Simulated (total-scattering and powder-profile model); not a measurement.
# When intensities mislead: texture in BaBr₂F₈

BaBr₂F₈ in the tetragonal space group I4̄, with a = 9.669 Å and c = 7.963 Å (computed by DFT). The lines were simulated for Cu Kα₁ and Kα₂ radiation, once for crystallites that point in all directions alike and once for a sample with a preferred orientation. Lines that stand closer than their width are drawn as one, and each pattern is scaled to its own strongest.

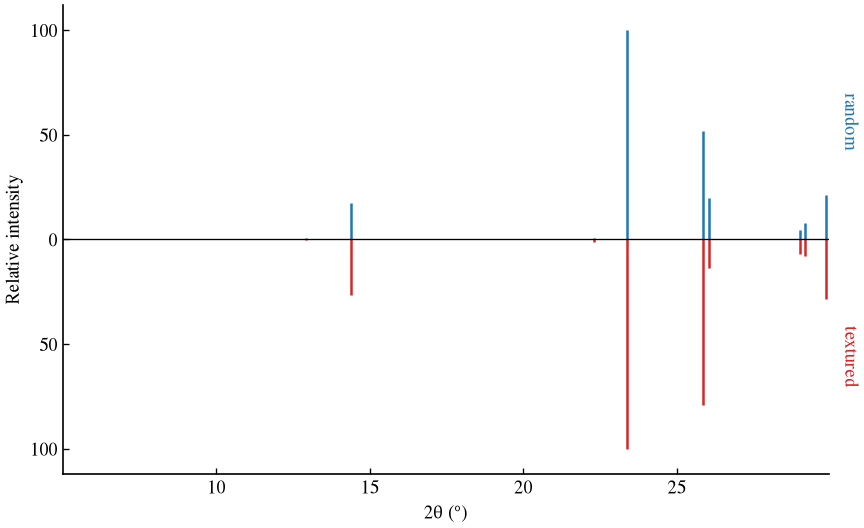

The clearest sign is the peak at 25.9°, (112): 52 % of the strongest in the random powder, 79 % in the textured one. The texture follows the March–Dollase function with parameter 1.5, over 1: crystallites lie mostly with (010) planes standing on the sample's surface, as needles do, and reflections of planes near to (010) lose. The run says nothing on whether this crystal structure is the stable one.
